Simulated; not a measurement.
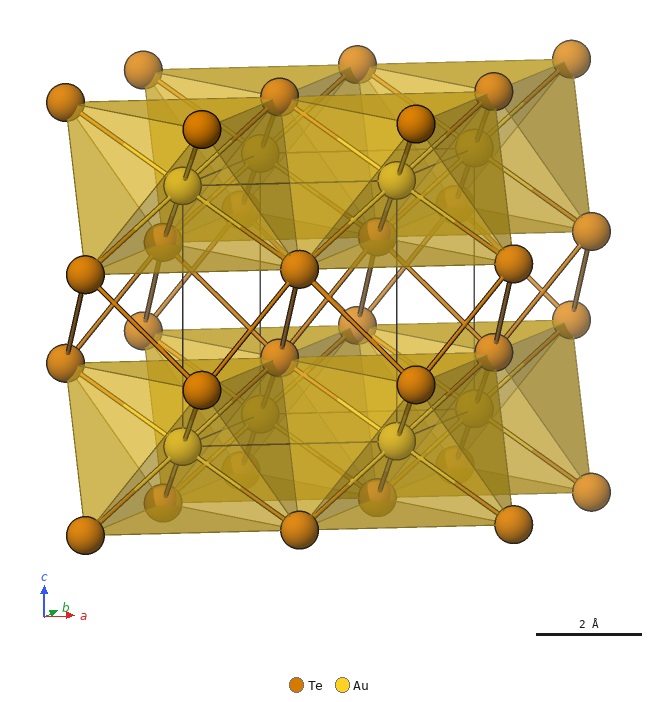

Fig. 1: The input geometry (polyhedral view of the reduced cell, seen slightly off an axis; polyhedra are completed across the faces of the cell).

# Single-point calculation, with input and output: AuTe$_{2}$

The run: single-point calculation of AuTe$_{2}$ (3 atoms in the cell). Method and program: DFT, PBE, plane waves, PAW, no spin polarisation.

The structure derives from an entry of the Crystallography Open Database. Some settings of this run were made unusual or wrong on purpose.

### Input file
```yaml
crystal:
  lattice:
    - [3.5944180544, -2.0752513343, 0.0010399349]
    - [3.5944180544, 2.0752513343, 0.0010399349]
    - [-0.0018828831, 0.0, 5.0582562894]
  atoms:
    - { symbol: Te, position: [0.6672747869, 0.6672747869, 0.2923522359] }
    - { symbol: Te, position: [0.3327252131, 0.3327252131, 0.7076477641] }
    - { symbol: Au, position: [0.0, 0.0, 0.0] }
basis:
  ecutwfc: 420
kpoints:
  mp_grid: { grid: [12, 12, 8] }
hamiltonian:
  xc: pbe
scf:
  occupations: { method: gaussian, width: 2.0 }
  max_iter: 100
output:
  forces: true
  eigenvalues: true
  stress: true
```

Launch command:
```bash
dft run input.yaml --threads 1 --pin off --max-ram 2560MiB --backend cpu --events-out ev --progress --plain --runs-dir out
```

### Log
```
band count auto-derived: 39 (N_el = 51.0; filled up to band 26; 31 by the electrons, moments and atoms)
Engine: dft, aarch64-unknown-linux-gnu
Pseudopotentials: kind: paw
Pseudopotential: Te, paw, valence charge 16, recommended cutoff 420 eV (normal), Te.paw
Pseudopotential: Au, paw, valence charge 19, recommended cutoff 420 eV (normal), Au.paw
Functional definition: PBE
  parameter kappa = 0.804
  parameter beta = 0.06672455060314922
  exchange = pbe_x(kappa = kappa, mu = beta*pi^2/3)
  correlation = pbe_c(beta = beta)
Crystal: 3 atoms, lattice volume = 75.462 Å³
Basis set: ecut = 420 eV, 1439 PW (Γ), exchange–correlation on 60×60×72 points (8 copies of the dense FFT grid, shifted against one another)
Bands: 39, of which v1, the nominal top of the filled ones, is band 26 counted from 1 (25 counted from 0)
Symmetry: 4 space group operations
Space group: C2/m (ITA 12), of the structure as read, at distance tolerance 4.2e-5 Å
k-points: 320 of 1152
Non-local potential: Te, projectors of the file, l = 0: 2, l = 1: 2, l = 2: 2, l = 3: 2
Non-local potential: Au, projectors of the file, l = 0: 3, l = 1: 2, l = 2: 2, l = 3: 1
PAW form: soft (Blöchl's): semilocal exchange-correlation on the pseudo side does not see the compensation charge
PAW one-centre angular grid: Te, 590 points (default); XC on 64 Gauss nodes
PAW one-centre angular grid: Au, 590 points (default); XC on 64 Gauss nodes
Initial density: superposition of atomic densities (neutral atoms: chi_scale 0, normalization atom), corrected by the library's trained network
Initial wavefunctions: pseudopotential atomic-orbital guess
Functional: x = pbe(κ = 0.804, μ = 0.2195149727645171), c = pbe(β = 0.06672455060314922)
SCF iter   1: F=—  HF=-27110.877143 eV  |F-HF|=—  |Δ(HF+E_count)|=         —  Δρ=2.10e-3  dr2=3.31e-3  ethr=1.77e-3  ⟨swp⟩=9.0  Hψ=59255  notcnv=0
preconditioner: auto → LDOS  [metal: Δε(μ)=0.004 eV  Ē_g=13.647 eV  σ=2.000 eV  W_gap=0.00  n_scr=22 (ndim 8)  ℏωp=20.5 eV  f_vac=0.011  D(μ)=1.48/eV (n_scr^D=8)  β→1.0]
SCF iter   2: F=—  HF=-27110.878032 eV  |F-HF|=—  |Δ(HF+E_count)|=   8.89e-4  Δρ=4.89e-4  dr2=2.01e-4  ethr=6.49e-6  ⟨swp⟩=2.8  Hψ=25421  notcnv=0
preconditioner: auto → Kerker (q_TF=auto, 2.556 Å⁻¹)  [metal: Δε(μ)=0.004 eV  Ē_g=13.654 eV  σ=2.000 eV  W_gap=0.00  n_scr=22 (ndim 8)  ℏωp=20.5 eV  f_vac=0.007  D(μ)=1.47/eV (n_scr^D=8)  β→0.5]
SCF iter   3: F=—  HF=-27110.877983 eV  |F-HF|=—  |Δ(HF+E_count)|=   4.85e-5  Δρ=1.47e-4  dr2=1.55e-5  ethr=3.95e-7  ⟨swp⟩=2.0  Hψ=19180  notcnv=0
SCF iter   4: F=—  HF=-27110.878006 eV  |F-HF|=—  |Δ(HF+E_count)|=   2.27e-5  Δρ=5.01e-5  dr2=2.68e-6  ethr=3.03e-8  ⟨swp⟩=2.0  Hψ=16606  notcnv=0
SCF iter   5: F=—  HF=-27110.878009 eV  |F-HF|=—  |Δ(HF+E_count)|=   2.88e-6  Δρ=1.36e-5  dr2=2.91e-7  ethr=5.25e-9  ⟨swp⟩=2.0  Hψ=16885  notcnv=0
SCF iter   6: F=-27110.878009 eV  HF=-27110.878009 eV  |F-HF|=3.81e-9  |Δ(HF+E_count)|=   1.52e-7  Δρ=5.61e-6  dr2=3.83e-8  ethr=1.96e-10  ⟨swp⟩=9.4  Hψ=54513  notcnv=0
SCF 1 converged in 6 iterations: F = -27110.878009 eV  dr2 = 3.83e-8
  greatest PAW one-centre occupation: 1.000 electrons in one spin orbital (limit 2), on the Au atom at site 2 (counted from 0), in its partial waves of l = 0
SCF converged after 6 iterations
Free energy (F): -27110.878009 eV
Harris-Foulkes:  -27110.878009 eV  (|F-HF|=3.81e-9)
Internal energy: -27107.931098 eV  (E = F + TS)
E sigma→0 (E₀):  -27109.404553 eV
Entropy (-TS):   -2.946911 eV (-982.304 meV/atom)
Fermi energy:    13.316877 eV
--- Per-component energies (eV) ---
  E_band       = -751.582280
  E_kinetic    = 968.830489
  E_local      = -4473.750211  (includes V_loc(G=0)·N_el)
  E_nonlocal   = -547.687662
  E_hartree    = 2453.439066
  E_xc         = -477.984448
  E_vxc        = -485.410692  (∫ρ·V_xc dr)
  E_paw        = -19030.676063  (= ΣΔE_a)
  E_vpaw       = -1120.448193  (= ΣTr[D̂ρ^β])
  E_aug_tail   = 0.000988  (compensation charges beyond the density's cutoff)
  E_ewald      = -6000.103256
  E_smearing   = -2.946911  (= −TS)
  E_closure    = 0.000000  (closes the sum)
  Σ components = -27110.878009   (vs F -27110.878009, Δ=0.00e0)
--- Forces (eV/Å), atoms counted from 1 ---
  atom   1  Te    -0.01722919     0.00000000    -0.02912313
  atom   2  Te     0.01722919     0.00000000     0.02912313
  atom   3  Au    -0.00000000     0.00000000    -0.00000000
  max |Σ_I F_I| component: 3.47e-18 eV/Å
--- Stress (GPa, compression-positive) ---
        8.161423      -0.000000      -0.013847
       -0.000000       8.154774      -0.000000
       -0.013847      -0.000000       8.810318
  P = ⅓ Tr σ = 8.3755 GPa (83.755 kbar)
--- Band table (eV; the first three rows and the last of 320) ---
  k-point 0: bands = ["-92.9180", "-44.3697", "-44.3666", "-44.3212", "-24.1059", "-24.1046", "-24.0912", "-24.0814", "-24.0809", "-24.0756", "-24.0698", "-24.0695", "-24.0571", "-24.0570", "-0.4902", "3.1878", "6.6804", "7.3736", "7.3782", "8.5607", "8.5622", "9.4840", "12.7882", "12.7970", "12.8193", "12.8338", "14.2234", "16.2819", "16.5468", "19.1380", "19.1755", "22.0876", "22.2270", "22.2536", "22.8774", "22.8953", "23.1439", "23.8719", "23.8996"]
  k-point 1: bands = ["-92.9180", "-44.3697", "-44.3666", "-44.3212", "-24.1056", "-24.1043", "-24.0912", "-24.0820", "-24.0815", "-24.0756", "-24.0694", "-24.0691", "-24.0573", "-24.0572", "-0.4111", "2.8933", "6.9919", "7.3888", "7.3941", "8.5551", "8.5565", "9.5477", "12.3201", "12.3233", "13.3564", "13.3640", "13.9420", "16.0040", "17.1150", "18.9800", "19.0122", "21.5939", "21.6182", "21.6605", "22.9746", "23.2575", "23.2807", "24.6235", "24.6543"]
  k-point 2: bands = ["-92.9180", "-44.3697", "-44.3666", "-44.3212", "-24.1049", "-24.1036", "-24.0912", "-24.0832", "-24.0827", "-24.0755", "-24.0684", "-24.0681", "-24.0579", "-24.0577", "-0.1788", "2.2521", "7.4260", "7.4330", "7.6285", "8.5428", "8.5441", "9.7828", "11.9226", "11.9313", "13.1551", "13.9284", "13.9376", "16.2078", "17.7443", "18.5951", "18.6132", "20.6258", "20.7902", "20.8055", "22.8926", "24.1511", "24.1622", "24.1782", "25.9366"]
  k-point 319: bands = ["-92.9180", "-44.3709", "-44.3669", "-44.3211", "-24.1036", "-24.0927", "-24.0851", "-24.0839", "-24.0748", "-24.0746", "-24.0728", "-24.0725", "-24.0694", "-24.0580", "1.2967", "2.1214", "6.3869", "7.4209", "7.4751", "8.4020", "8.7574", "8.7956", "9.0248", "11.5821", "12.1910", "12.5344", "13.6574", "17.3975", "18.0411", "19.9454", "21.7448", "22.1074", "23.4277", "24.8592", "24.9231", "25.0052", "25.0637", "25.8206", "25.9005"]
```

### Outcome

| quantity | value |
| --- | --- |
| outcome | converged |
| space group (tolerance 0.01 Å) | P-3m1 (164) |
| electrons treated | 51 |
| free energy | −27110.8780 eV |
| Fermi energy | 13.317 eV |
| gap on the k-point mesh | none (metallic) |
| pressure | 8.38 GPa |
| largest force (length of the vector) | 0.034 eV/Å |
| hardware | 1 thread of Arm Neoverse V1, 24 GiB of memory available, shared host |
| wall time | 45 s |
| peak memory | 0.82 GiB |

### What went wrong

A setting was made wrong on purpose: a smearing of electronvolts (`scf.occupations`). So wide a smearing fills empty bands and washes out gaps and moments. The program still converged, but the numbers can't be taken as results for the intended system.
